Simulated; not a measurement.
HF: geometry relaxation

- system: HF
- method: RKS PBE0-D4/def2-TZVP

Figures and captions count atoms from 1; the log counts them from 0 in places.

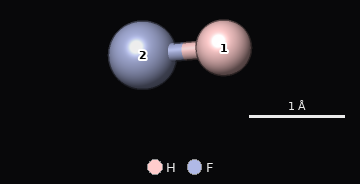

Figure 1. The structure as given in the input (ball-and-stick view, seen at a tilt; atoms are numbered from 1 in the order of the input).

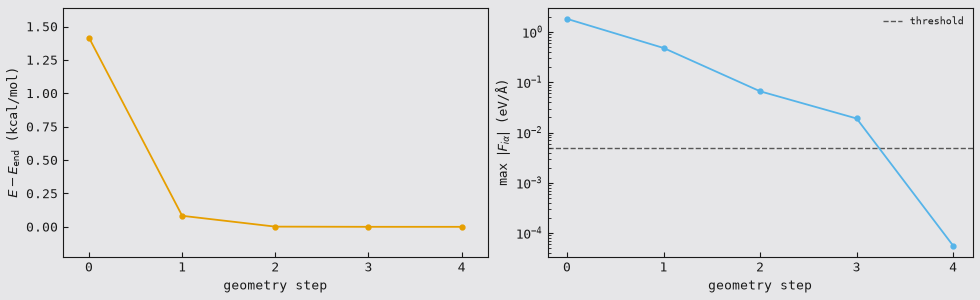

Figure 2. Progress of the relaxation, step by step (the first geometry is step 0 here and step 1 in the log).

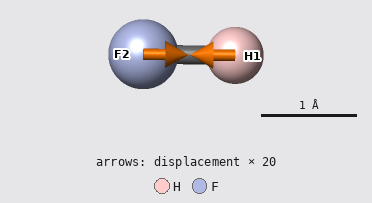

Figure 3. The starting structure with the displacements as orange arrows, magnified 20 times (ball-and-stick view, seen at a tilt). The two geometries are laid on each other by the best rigid fit. The largest moves after the best rigid fit, 0.024 Å, are those of H1 and F2. Largest moves by element: F 0.024 Å, H 0.024 Å. Among the contacts that change: H1–F2 0.968 → 0.920 Å. Over 4 geometry steps the energy falls by 1.42 kcal/mol. Largest force component: 1.8 eV/Å at the start, under 0.0001 eV/Å at the end. (Atoms are counted from 1 in the order of the input.)

These pictures come from the run below.

**Input**
```yaml
crystal:
  periodic: [false, false, false]
  atoms:
    - {symbol: H, position_ang: [1.718665, -0.366596, 0.840615]}
    - {symbol: F, position_ang: [2.089928, 0.357789, 0.317401]}
basis:
  gaussian: {orbitals: def2-TZVP}
hamiltonian: {xc: pbe0, dispersion: d4}
relax: {f_tol: 0.005, max_steps: 200}
```

Command:
```bash
dft run in.yaml --threads 5 --pin off --events-out ev --progress --plain --max-ram 66560MiB --backend cpu
```

**Log**
```
Functional definition: PBE0
  name "PBE0"
  cite "Adamo & Barone, J. Chem. Phys. 110, 6158 (1999) doi:10.1063/1.478522"
  cite "Perdew, Burke & Ernzerhof, Phys. Rev. Lett. 77, 3865 (1996) doi:10.1103/PhysRevLett.77.3865"
  parent pbe
  parameter a = 0.25
  parameter kappa = 0.804
  parameter beta = 0.06672455060314922
  exchange = (1 - a)*pbe_x(kappa = kappa, mu = beta*pi^2/3) + a*exact_x
  correlation = pbe_c(beta = beta)
200 factors; their error is unknown
mean field evaluation 1: about -2730.3458 eV, gradient 3.1e1 eV
mean field evaluation 2: about -2728.8815 eV, gradient 4.7e1 eV
mean field evaluation 4: about -2731.7277 eV, gradient 1.5e-1 eV
mean field evaluation 8: about -2731.7403 eV, gradient 1.4e-3 eV
mean field -2731.74027874 eV, -100.3896036038 hartree, gradient 7.0e-6 eV, S^2 0.000000; 0 other end points of the search recorded, 0 dependent functions left out
the calculation of the forces begins
reference -2731.74028781 eV, -100.3896039369 hartree; 5, 5 occupied and 32, 32 virtual orbitals, 200 factors
relax step   1: F+E_penalty+E_count = -2731.74180760 eV  Δ(F+E_penalty+E_count) = +0.000e0 eV  max|allowed force component| = 1.825e0 eV/Å  Δτ_max = 0.0000 Å  (21 SCF iters, accepted)
these checks for a lower state are left out or cut short: starts, cluster_reference, orbital_swaps, neighbouring_geometries, increment
200 factors; their error is unknown
mean field evaluation 16: about -2731.7981 eV, gradient 1.9e-1 eV
mean field -2731.79811519 eV, -100.3917290540 hartree, gradient 2.5e-5 eV, S^2 0.000000; 0 other end points of the search recorded, 0 dependent functions left out
the calculation of the forces begins
reference -2731.79812379 eV, -100.3917293700 hartree; 5, 5 occupied and 32, 32 virtual orbitals, 200 factors
relax step   2: F+E_penalty+E_count = -2731.79963209 eV  Δ(F+E_penalty+E_count) = -5.782e-2 eV  max|allowed force component| = 4.807e-1 eV/Å  Δτ_max = 0.0183 Å  (24 SCF iters, accepted)
these checks for a lower state are left out or cut short: starts, cluster_reference, orbital_swaps, neighbouring_geometries, increment
200 factors; their error is unknown
mean field -2731.80163668 eV, -100.3918584662 hartree, gradient 2.5e-5 eV, S^2 0.000000; 0 other end points of the search recorded, 0 dependent functions left out
the calculation of the forces begins
reference -2731.80164509 eV, -100.3918587755 hartree; 5, 5 occupied and 32, 32 virtual orbitals, 200 factors
relax step   3: F+E_penalty+E_count = -2731.80314950 eV  Δ(F+E_penalty+E_count) = -3.517e-3 eV  max|allowed force component| = 6.610e-2 eV/Å  Δτ_max = 0.0062 Å  (25 SCF iters, accepted)
these checks for a lower state are left out or cut short: starts, cluster_reference, orbital_swaps, neighbouring_geometries, increment
200 factors; their error is unknown
mean field evaluation 32: about -2731.8017 eV, gradient 1.9e-1 eV
mean field -2731.80169450 eV, -100.3918605913 hartree, gradient 2.5e-5 eV, S^2 0.000000; 0 other end points of the search recorded, 0 dependent functions left out
the calculation of the forces begins
reference -2731.80170295 eV, -100.3918609016 hartree; 5, 5 occupied and 32, 32 virtual orbitals, 200 factors
relax step   4: F+E_penalty+E_count = -2731.80320793 eV  Δ(F+E_penalty+E_count) = -5.844e-5 eV  max|allowed force component| = 1.902e-2 eV/Å  Δτ_max = 0.0009 Å  (25 SCF iters, accepted)
these checks for a lower state are left out or cut short: starts, cluster_reference, orbital_swaps, neighbouring_geometries, increment
200 factors; their error is unknown
mean field -2731.80169997 eV, -100.3918607921 hartree, gradient 2.5e-5 eV, S^2 0.000000; 0 other end points of the search recorded, 0 dependent functions left out
the calculation of the forces begins
reference -2731.80170840 eV, -100.3918611022 hartree; 5, 5 occupied and 32, 32 virtual orbitals, 200 factors
relax step   5: F+E_penalty+E_count = -2731.80321326 eV  Δ(F+E_penalty+E_count) = -5.328e-6 eV  max|allowed force component| = 5.580e-5 eV/Å  Δτ_max = 0.0002 Å  (25 SCF iters, accepted)
200 factors; their error is unknown
mean field evaluation 64: about -2731.8017 eV, gradient 6.9e-6 eV
mean field -2731.80169997 eV, -100.3918607921 hartree, gradient 2.5e-5 eV, S^2 0.000000; 1 other end points of the search recorded, 0 dependent functions left out
the calculation of the forces begins
reference -2731.80170840 eV, -100.3918611022 hartree; 5, 5 occupied and 32, 32 virtual orbitals, 200 factors
Total energy: -2731.80322170 eV, -100.3919167147 hartree
Atom 0 at     1.727793    -0.348785     0.827751 Å, force     0.000029     0.000056    -0.000040 eV/Å
Atom 1 at     2.080800     0.339978     0.330265 Å, force    -0.000029    -0.000056     0.000040 eV/Å
Dipole moment:    -0.153788    -0.300062     0.216731 e Å
```

**Trajectory as extended XYZ (Å, eV, eV/Å), 5 frames, from step=1 to step=5**
```
2
Properties=species:S:1:pos:R:3:forces:R:3 step=1 energy=-2731.74181
H     1.7187   -0.3666    0.8406    0.9356   1.8255  -1.3185
F     2.0899    0.3578    0.3174   -0.9356  -1.8255   1.3185
2
Properties=species:S:1:pos:R:3:forces:R:3 step=2 energy=-2731.79963
H     1.7257   -0.3529    0.8307    0.2464   0.4807  -0.3472
F     2.0829    0.3441    0.3273   -0.2464  -0.4807   0.3472
2
Properties=species:S:1:pos:R:3:forces:R:3 step=3 energy=-2731.80315
H     1.7281   -0.3482    0.8274   -0.0339  -0.0661   0.0477
F     2.0805    0.3394    0.3307    0.0339   0.0661  -0.0477
2
Properties=species:S:1:pos:R:3:forces:R:3 step=4 energy=-2731.80321
H     1.7277   -0.3489    0.8279    0.0097   0.0190  -0.0137
F     2.0809    0.3401    0.3302   -0.0097  -0.0190   0.0137
2
Properties=species:S:1:pos:R:3:forces:R:3 step=5 energy=-2731.80321
H     1.7278   -0.3488    0.8278    0.0000   0.0001   0.0000
F     2.0808    0.3400    0.3303    0.0000  -0.0001   0.0000
```

**Key numbers**

- outcome: converged
- total energy: −2731.8032 eV
- mean-field energy: −2731.8017 eV
- dispersion energy: −0.0015 eV
- SCF solution under orbital rotations: stable
- largest force (length of the vector) at the end: under 0.001 eV/Å
- dipole moment: 1.93 D
- hardware: 5 CPU threads, shared host
- wall time: 0.7 s (CPU time 1.9 s)
- peak memory: 0.67 GiB

Hardware used: 5 threads of AMD EPYC 7R13. The machine was shared, and the program was a development build.
